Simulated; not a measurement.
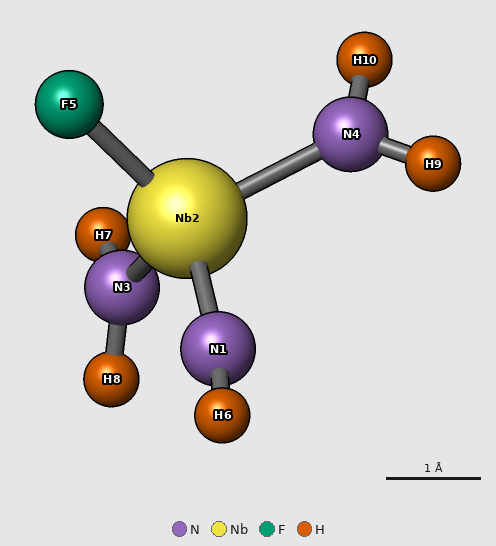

*The structure as given in the input (ball-and-stick view, seen at a tilt; atoms are numbered from 1 in the order of the input). Sticks mark near contacts.*

Bond lengths as drawn: F–Nb 1.90 Å, H–N 1.01 Å and N–Nb 1.75 to 1.97 Å.

## NbN3H5F: molecular dynamics (part 1 of 2)

- system: NbN3H5F, SMILES [NH]=[Nb]([NH2])([NH2])[F]
- method: RKS revPBE/def2-SVP

The geometry comes from this level: PBE0-D4/def2-TZVP. Figures and captions count atoms from 1; the log counts them from 0 in places.

**Input file**
```yaml
crystal:
  periodic: [false, false, false]
  atoms:
    - {symbol: N, position_ang: [-1.169050, 1.190314, 0.723638]}
    - {symbol: Nb, position_ang: [-0.388926, 0.037618, -0.329656]}
    - {symbol: N, position_ang: [-0.187271, -1.600967, 0.752216]}
    - {symbol: N, position_ang: [1.352916, 0.845762, -0.786623]}
    - {symbol: F, position_ang: [-1.353899, -0.352120, -1.915398]}
    - {symbol: H, position_ang: [-1.776663, 1.856746, 1.175331]}
    - {symbol: H, position_ang: [0.310249, -2.424951, 0.442603]}
    - {symbol: H, position_ang: [-0.472582, -1.711304, 1.712657]}
    - {symbol: H, position_ang: [1.695883, 1.733198, -0.453682]}
    - {symbol: H, position_ang: [2.072443, 0.374503, -1.318186]}
basis:
  gaussian: {orbitals: def2-SVP}
hamiltonian: {xc: {name: revPBE}}
md: {timestep: 0.5 fs, n_steps: 30, ensemble: nvt_langevin, temperature: 700, initial_velocities: maxwell_boltzmann, friction: 0.01, seed: 754}
```

Machine: 4 threads of Arm Neoverse V1, 23 GiB of memory available, shared host.

Launched with:
```bash
dft run in.yaml --threads 4 --pin off --events-out ev --progress --plain --max-ram 10444MiB
```

**The program's output**
```
Functional definition: revPBE
  name "revPBE"
  cite "Zhang & Yang, Phys. Rev. Lett. 80, 890 (1998) doi:10.1103/PhysRevLett.80.890"
  cite "Perdew, Burke & Ernzerhof, Phys. Rev. Lett. 77, 3865 (1996) doi:10.1103/PhysRevLett.77.3865"
  parameter kappa = 1.245
  parameter beta = 0.06672455060314922
  exchange = pbe_x(kappa = kappa, mu = beta*pi^2/3)
  correlation = pbe_c(beta = beta)
1231 factors; their error is unknown
mean field evaluation 1: about -8791.5158 eV, gradient 1.1e2 eV
mean field evaluation 2: about -8581.0478 eV, gradient 2.9e2 eV
mean field evaluation 4: about -8813.2380 eV, gradient 4.3e1 eV
mean field evaluation 8: about -8817.1274 eV, gradient 2.1e0 eV
mean field evaluation 16: about -8817.0854 eV, gradient 2.5e-3 eV
mean field -8817.08544150 eV, -324.0219135399 hartree, gradient 5.5e-5 eV, S^2 0.000000; 0 other end points of the search recorded, 0 dependent functions left out
the calculation of the forces begins
reference -8817.08553850 eV, -324.0219171045 hartree; 24, 24 occupied and 88, 88 virtual orbitals, 1231 factors
md step     0: t =     0.00 fs  T =   630.0 K  F+E_penalty+E_count = -8817.08544150 eV  E_kin = 0.814338 eV  (30 SCF iters)
these checks for a lower state are left out or cut short: starts, cluster_reference, orbital_swaps, neighbouring_geometries, increment
1231 factors; their error is unknown
mean field -8817.05493081 eV, -324.0207922927 hartree, gradient 2.6e-5 eV, S^2 0.000000; 0 other end points of the search recorded, 0 dependent functions left out
the calculation of the forces begins
reference -8817.05502776 eV, -324.0207958558 hartree; 24, 24 occupied and 88, 88 virtual orbitals, 1231 factors
md step     1: t =     0.50 fs  T =   634.3 K  F+E_penalty+E_count = -8817.05493081 eV  E_kin = 0.819859 eV  (31 SCF iters)
[... from here on the SCF iterations and repeated set-up lines of each step are left out, up to the last step ...]
md step     2: t =     1.00 fs  T =   544.6 K  F+E_penalty+E_count = -8816.97002952 eV  E_kin = 0.703896 eV  (31 SCF iters)
md step     3: t =     1.50 fs  T =   449.3 K  F+E_penalty+E_count = -8816.86870746 eV  E_kin = 0.580736 eV  (31 SCF iters)
md step     4: t =     2.00 fs  T =   412.1 K  F+E_penalty+E_count = -8816.78910124 eV  E_kin = 0.532701 eV  (31 SCF iters)
md step     5: t =     2.50 fs  T =   368.1 K  F+E_penalty+E_count = -8816.74907568 eV  E_kin = 0.475849 eV  (32 SCF iters)
md step     6: t =     3.00 fs  T =   357.0 K  F+E_penalty+E_count = -8816.75106149 eV  E_kin = 0.461477 eV  (32 SCF iters)
md step     7: t =     3.50 fs  T =   378.5 K  F+E_penalty+E_count = -8816.78204647 eV  E_kin = 0.489261 eV  (32 SCF iters)
md step     8: t =     4.00 fs  T =   454.7 K  F+E_penalty+E_count = -8816.82307486 eV  E_kin = 0.587810 eV  (32 SCF iters)
md step     9: t =     4.50 fs  T =   491.0 K  F+E_penalty+E_count = -8816.85771380 eV  E_kin = 0.634615 eV  (31 SCF iters)
md step    10: t =     5.00 fs  T =   481.3 K  F+E_penalty+E_count = -8816.87304240 eV  E_kin = 0.622133 eV  (32 SCF iters)
md step    11: t =     5.50 fs  T =   504.6 K  F+E_penalty+E_count = -8816.86418173 eV  E_kin = 0.652279 eV  (32 SCF iters)
md step    12: t =     6.00 fs  T =   461.6 K  F+E_penalty+E_count = -8816.81953850 eV  E_kin = 0.596717 eV  (32 SCF iters)
md step    13: t =     6.50 fs  T =   423.3 K  F+E_penalty+E_count = -8816.74478483 eV  E_kin = 0.547179 eV  (32 SCF iters)
md step    14: t =     7.00 fs  T =   350.5 K  F+E_penalty+E_count = -8816.66292318 eV  E_kin = 0.453017 eV  (31 SCF iters)
md step    15: t =     7.50 fs  T =   326.3 K  F+E_penalty+E_count = -8816.62645896 eV  E_kin = 0.421797 eV  (32 SCF iters)
md step    16: t =     8.00 fs  T =   377.3 K  F+E_penalty+E_count = -8816.68126896 eV  E_kin = 0.487732 eV  (32 SCF iters)
md step    17: t =     8.50 fs  T =   473.6 K  F+E_penalty+E_count = -8816.80132519 eV  E_kin = 0.612154 eV  (32 SCF iters)
md step    18: t =     9.00 fs  T =   535.3 K  F+E_penalty+E_count = -8816.91306413 eV  E_kin = 0.691866 eV  (31 SCF iters)
md step    19: t =     9.50 fs  T =   546.2 K  F+E_penalty+E_count = -8816.96084701 eV  E_kin = 0.706032 eV  (35 SCF iters)
md step    20: t =    10.00 fs  T =   522.0 K  F+E_penalty+E_count = -8816.93857919 eV  E_kin = 0.674708 eV  (35 SCF iters)
md step    21: t =    10.50 fs  T =   491.2 K  F+E_penalty+E_count = -8816.87073052 eV  E_kin = 0.634926 eV  (34 SCF iters)
md step    22: t =    11.00 fs  T =   445.9 K  F+E_penalty+E_count = -8816.79364101 eV  E_kin = 0.576341 eV  (35 SCF iters)
md step    23: t =    11.50 fs  T =   413.3 K  F+E_penalty+E_count = -8816.73404899 eV  E_kin = 0.534167 eV  (35 SCF iters)
md step    24: t =    12.00 fs  T =   394.2 K  F+E_penalty+E_count = -8816.70038559 eV  E_kin = 0.509535 eV  (35 SCF iters)
md step    25: t =    12.50 fs  T =   385.1 K  F+E_penalty+E_count = -8816.69740009 eV  E_kin = 0.497763 eV  (35 SCF iters)
md step    26: t =    13.00 fs  T =   386.6 K  F+E_penalty+E_count = -8816.72166530 eV  E_kin = 0.499762 eV  (35 SCF iters)
md step    27: t =    13.50 fs  T =   417.6 K  F+E_penalty+E_count = -8816.75448144 eV  E_kin = 0.539771 eV  (34 SCF iters)
md step    28: t =    14.00 fs  T =   453.9 K  F+E_penalty+E_count = -8816.77987799 eV  E_kin = 0.586774 eV  (33 SCF iters)
md step    29: t =    14.50 fs  T =   444.0 K  F+E_penalty+E_count = -8816.79094115 eV  E_kin = 0.573909 eV  (35 SCF iters)
these checks for a lower state are left out or cut short: starts, cluster_reference, orbital_swaps, neighbouring_geometries, increment
1231 factors; their error is unknown
mean field -8816.78457315 eV, -324.0108568319 hartree, gradient 2.0e-5 eV, S^2 0.000000; 0 other end points of the search recorded, 0 dependent functions left out
the calculation of the forces begins
reference -8816.78467096 eV, -324.0108604267 hartree; 24, 24 occupied and 88, 88 virtual orbitals, 1231 factors
1231 factors; their error is unknown
mean field evaluation 256: about -8542.5599 eV, gradient 3.0e2 eV
mean field -8816.78457315 eV, -324.0108568319 hartree, gradient 3.1e-5 eV, S^2 0.000000; 1 other end points of the search recorded, 0 dependent functions left out
the calculation of the forces begins
reference -8816.78467096 eV, -324.0108604267 hartree; 24, 24 occupied and 88, 88 virtual orbitals, 1231 factors
md step    30: t =    15.00 fs  T =   477.0 K  F+E_penalty+E_count = -8816.78457315 eV  E_kin = 0.616602 eV  (32 SCF iters)
```

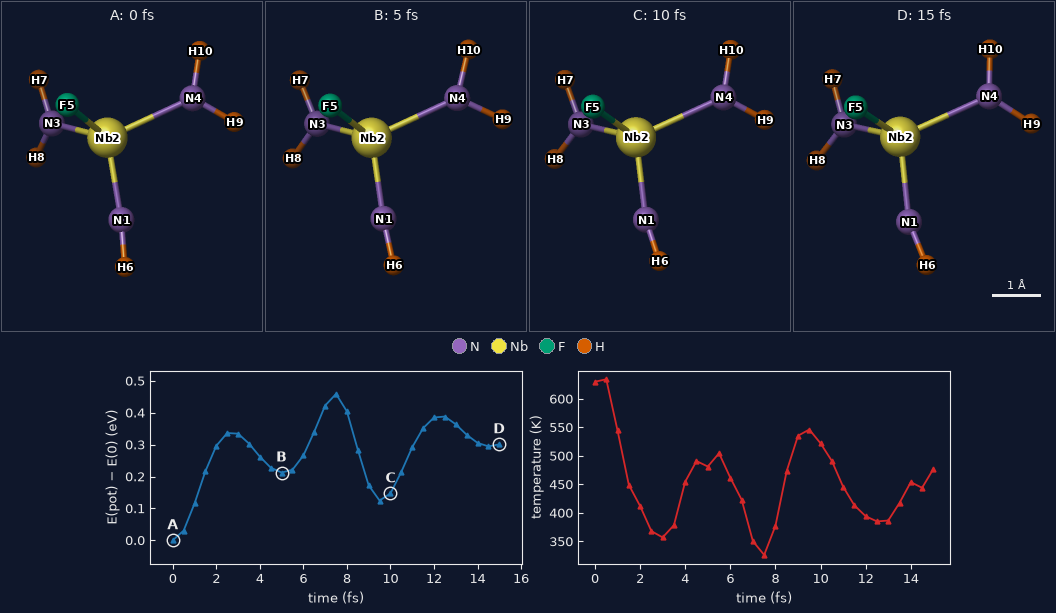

*Frames of the molecular dynamics (ball-and-stick, seen at a tilt) above the curves, on which the letters mark them.*

The trajectory kept here has 31 frames over 15 fs. The temperature starts at 630 K, ranges from 326 to 634 K and averages 443 K over the second half. The potential energy ends 0.301 eV above its first value. After an unweighted best fit of the last frame on the first, the root-mean-square displacement is 0.14 Å.

```
Total energy: -8816.78467096 eV, -324.0108604267 hartree
Atom 0 at    -1.244888     1.081668     0.808996 Å, force    -0.159967     1.585242    -0.520676 eV/Å
Atom 1 at    -0.359223     0.029014    -0.336271 Å, force    -0.515173     0.504924     0.221442 eV/Å
Atom 2 at    -0.169452    -1.648004     0.722966 Å, force    -0.422193     0.397766    -0.048051 eV/Å
Atom 3 at     1.455404     0.903981    -0.754828 Å, force    -0.707129     0.096246     0.703913 eV/Å
Atom 4 at    -1.446311    -0.306563    -1.932836 Å, force     0.678551     0.168361     0.628328 eV/Å
Atom 5 at    -1.746112     2.009384     1.039197 Å, force     0.691600    -1.767162    -0.207355 eV/Å
Atom 6 at     0.347852    -2.436266     0.326226 Å, force    -0.059234    -0.378541     0.240830 eV/Å
Atom 7 at    -0.745367    -1.883916     1.556020 Å, force     0.601813    -0.039282    -0.488986 eV/Å
Atom 8 at     1.796924     1.791701    -0.282127 Å, force    -0.053095    -1.356080    -0.839849 eV/Å
Atom 9 at     2.193398     0.276738    -1.139630 Å, force    -0.055174     0.788525     0.310404 eV/Å
Dipole moment:     0.466447    -0.103782     0.259270 e Å
```

**Trajectory as extended XYZ (Å, eV, eV/Å), 31 frames, from step=0 to step=30**
```
10
Properties=species:S:1:pos:R:3:forces:R:3 step=0 time_fs=0.0 energy=-8817.08544 temperature=630.0
N    -1.1690    1.1903    0.7236   -0.0595   0.2725   0.3704
Nb   -0.3889    0.0376   -0.3297    0.2113  -0.3817  -0.3895
N    -0.1873   -1.6010    0.7522   -0.1074   0.2727  -0.1801
N     1.3529    0.8458   -0.7866   -0.3301  -0.0813   0.0437
F    -1.3539   -0.3521   -1.9154   -0.3037  -0.1387  -0.5244
H    -1.7767    1.8567    1.1753   -0.4358   0.4752   0.3201
H     0.3102   -2.4250    0.4426    0.3414  -0.6043  -0.1848
H    -0.4726   -1.7113    1.7127   -0.1716  -0.1497   0.7070
H     1.6959    1.7332   -0.4537    0.3224   0.6344   0.2139
H     2.0724    0.3745   -1.3182    0.5329  -0.2991  -0.3763
10
Properties=species:S:1:pos:R:3:forces:R:3 step=1 time_fs=0.5 energy=-8817.05493 temperature=634.3
N    -1.1704    1.1830    0.7245    0.1622   0.0730   0.2340
Nb   -0.3886    0.0381   -0.3295    0.2734  -0.5412  -0.5570
N    -0.1853   -1.5984    0.7514    0.0285  -0.0643  -0.1674
N     1.3509    0.8493   -0.7847    0.5096  -1.4050  -0.9813
F    -1.3564   -0.3508   -1.9165   -0.2806  -0.1227  -0.4836
H    -1.7638    1.8535    1.1656   -0.7444   0.8191   0.5596
H     0.3070   -2.4345    0.4439    0.2042  -0.3416  -0.1369
H    -0.4884   -1.7245    1.7059   -0.1747  -0.1055   0.6584
H     1.7021    1.7160   -0.4548    0.5791   1.3908   0.5213
H     2.1086    0.3667   -1.3207   -0.5572   0.2974   0.3528
10
Properties=species:S:1:pos:R:3:forces:R:3 step=2 time_fs=1.0 energy=-8816.97003 temperature=544.6
N    -1.1717    1.1758    0.7252    0.3085  -0.0581   0.1600
Nb   -0.3884    0.0385   -0.3292    0.3482  -0.7083  -0.7336
N    -0.1832   -1.5963    0.7505    0.1689  -0.4593  -0.1337
N     1.3494    0.8526   -0.7827    1.1355  -2.4506  -1.7611
F    -1.3589   -0.3494   -1.9176   -0.2566  -0.1060  -0.4417
H    -1.7521    1.8529    1.1557   -0.9817   1.0998   0.7446
H     0.3043   -2.4463    0.4443    0.0385  -0.0170  -0.0636
H    -0.5052   -1.7369    1.6993   -0.1559  -0.0595   0.5633
H     1.7094    1.7016   -0.4534    0.8178   2.0073   0.7786
H     2.1428    0.3578   -1.3235   -1.4231   0.7517   0.8873
10
Properties=species:S:1:pos:R:3:forces:R:3 step=3 time_fs=1.5 energy=-8816.86871 temperature=449.3
N    -1.1727    1.1689    0.7256    0.3510  -0.0822   0.1707
Nb   -0.3884    0.0389   -0.3289    0.4396  -0.8826  -0.9174
N    -0.1814   -1.5948    0.7495    0.2566  -0.8136  -0.0452
N     1.3483    0.8552   -0.7809    1.5780  -3.0987  -2.2583
F    -1.3617   -0.3479   -1.9186   -0.2332  -0.0893  -0.4006
H    -1.7426    1.8545    1.1461   -1.1235   1.2815   0.8558
H     0.3021   -2.4571    0.4444   -0.0987   0.2672  -0.0012
H    -0.5221   -1.7490    1.6935   -0.1135  -0.0080   0.4217
H     1.7191    1.6908   -0.4505    0.9743   2.3912   0.9539
H     2.1726    0.3513   -1.3247   -2.0305   1.0346   1.2206
10
Properties=species:S:1:pos:R:3:forces:R:3 step=4 time_fs=2.0 energy=-8816.78910 temperature=412.1
N    -1.1736    1.1621    0.7262    0.2490   0.0600   0.2912
Nb   -0.3885    0.0392   -0.3285    0.5369  -1.0443  -1.0908
N    -0.1799   -1.5935    0.7483    0.3014  -1.1200   0.0686
N     1.3477    0.8574   -0.7793    1.9660  -3.2768  -2.4798
F    -1.3648   -0.3466   -1.9190   -0.2128  -0.0738  -0.3657
H    -1.7360    1.8596    1.1370   -1.1209   1.2936   0.8562
H     0.2996   -2.4664    0.4440   -0.2000   0.4965   0.0409
H    -0.5383   -1.7612    1.6878   -0.0629   0.0495   0.2745
H     1.7324    1.6848   -0.4459    0.9797   2.4335   1.0002
H     2.1977    0.3485   -1.3234   -2.4366   1.1818   1.4046
10
Properties=species:S:1:pos:R:3:forces:R:3 step=5 time_fs=2.5 energy=-8816.74908 temperature=368.1
N    -1.1743    1.1555    0.7271   -0.0054   0.3929   0.5215
Nb   -0.3884    0.0393   -0.3281    0.6295  -1.1805  -1.2552
N    -0.1783   -1.5927    0.7467    0.2985  -1.3762   0.2189
N     1.3479    0.8592   -0.7782    2.3514  -3.0490  -2.4645
F    -1.3683   -0.3455   -1.9193   -0.1900  -0.0582  -0.3288
H    -1.7334    1.8683    1.1286   -0.9580   1.0997   0.7366
H     0.2958   -2.4749    0.4435   -0.2648   0.6682   0.0630
H    -0.5536   -1.7724    1.6822    0.0002   0.1129   0.1122
H     1.7485    1.6842   -0.4406    0.8246   2.1596   0.9174
H     2.2176    0.3489   -1.3186   -2.6860   1.2303   1.4789
10
Properties=species:S:1:pos:R:3:forces:R:3 step=6 time_fs=3.0 energy=-8816.75106 temperature=357.0
N    -1.1749    1.1491    0.7283   -0.3421   0.8378   0.8041
Nb   -0.3883    0.0394   -0.3277    0.7222  -1.2898  -1.4147
N    -0.1766   -1.5922    0.7446    0.2337  -1.5603   0.4205
N     1.3491    0.8603   -0.7777    2.7072  -2.5118  -2.2515
F    -1.3720   -0.3444   -1.9195   -0.1645  -0.0424  -0.2883
H    -1.7343    1.8785    1.1212   -0.7068   0.7790   0.5563
H     0.2917   -2.4811    0.4425   -0.2891   0.7626   0.0660
H    -0.5690   -1.7826    1.6769    0.0857   0.1804  -0.0817
H     1.7658    1.6884   -0.4345    0.5344   1.6504   0.7322
H     2.2303    0.3526   -1.3101   -2.7805   1.1940   1.4571
10
Properties=species:S:1:pos:R:3:forces:R:3 step=7 time_fs=3.5 energy=-8816.78205 temperature=378.5
N    -1.1754    1.1430    0.7295   -0.7342   1.3656   1.1157
Nb   -0.3881    0.0397   -0.3273    0.8077  -1.3890  -1.5668
N    -0.1748   -1.5919    0.7427    0.1388  -1.6904   0.6225
N     1.3507    0.8611   -0.7778    3.0187  -1.7428  -1.8849
F    -1.3759   -0.3434   -1.9198   -0.1356  -0.0263  -0.2438
H    -1.7376    1.8902    1.1147   -0.3974   0.3674   0.3425
H     0.2881   -2.4850    0.4402   -0.2902   0.8064   0.0607
H    -0.5844   -1.7933    1.6716    0.1794   0.2484  -0.2727
H     1.7834    1.6973   -0.4262    0.1429   0.9732   0.4696
H     2.2348    0.3598   -1.2988   -2.7301   1.0876   1.3573
10
Properties=species:S:1:pos:R:3:forces:R:3 step=8 time_fs=4.0 energy=-8816.82308 temperature=454.7
N    -1.1762    1.1369    0.7309   -1.1274   1.9121   1.4151
Nb   -0.3877    0.0399   -0.3269    0.8807  -1.4827  -1.7073
N    -0.1732   -1.5921    0.7412    0.0098  -1.7225   0.8063
N     1.3531    0.8616   -0.7784    3.2051  -0.8723  -1.4142
F    -1.3801   -0.3423   -1.9202   -0.1005  -0.0090  -0.1915
H    -1.7414    1.9033    1.1086   -0.0785  -0.0734   0.1320
H     0.2833   -2.4863    0.4374   -0.2502   0.7663   0.0342
H    -0.5992   -1.8037    1.6662    0.2676   0.3122  -0.4348
H     1.8011    1.7086   -0.4160   -0.2801   0.2684   0.1853
H     2.2322    0.3708   -1.2848   -2.5265   0.9009   1.1749
10
Properties=species:S:1:pos:R:3:forces:R:3 step=9 time_fs=4.5 energy=-8816.85771 temperature=491.0
N    -1.1769    1.1309    0.7327   -1.4793   2.4185   1.6717
Nb   -0.3872    0.0401   -0.3265    0.9450  -1.5668  -1.8341
N    -0.1716   -1.5930    0.7399   -0.1467  -1.6378   0.9596
N     1.3562    0.8616   -0.7795    3.1875   0.0451  -0.8488
F    -1.3844   -0.3412   -1.9208   -0.0615   0.0092  -0.1339
H    -1.7446    1.9168    1.1022    0.2102  -0.4896  -0.0483
H     0.2772   -2.4855    0.4348   -0.1670   0.6343  -0.0182
H    -0.6130   -1.8124    1.6601    0.3398   0.3623  -0.5484
H     1.8192    1.7201   -0.4040   -0.6932  -0.3812  -0.0869
H     2.2239    0.3859   -1.2680   -2.1349   0.6060   0.8873
10
Properties=species:S:1:pos:R:3:forces:R:3 step=10 time_fs=5.0 energy=-8816.87304 temperature=481.3
N    -1.1773    1.1253    0.7349   -1.7610   2.8388   1.8641
Nb   -0.3867    0.0401   -0.3263    1.0039  -1.6279  -1.9312
N    -0.1702   -1.5947    0.7385   -0.3063  -1.4557   1.0657
N     1.3598    0.8616   -0.7807    2.8567   0.9178  -0.2170
F    -1.3885   -0.3399   -1.9213   -0.0249   0.0259  -0.0809
H    -1.7469    1.9294    1.0960    0.4450  -0.8442  -0.1850
H     0.2713   -2.4833    0.4326   -0.0556   0.4349  -0.0901
H    -0.6253   -1.8192    1.6531    0.3862   0.3927  -0.6012
H     1.8353    1.7303   -0.3919   -1.0320  -0.8775  -0.3049
H     2.2102    0.4032   -1.2493   -1.5122   0.1952   0.4807
```

Run time: the run behind this (10 atoms in its input) took 41 s of wall time on 4 threads of Arm Neoverse V1. The machine was shared, so the time is rough. The program was a development build.
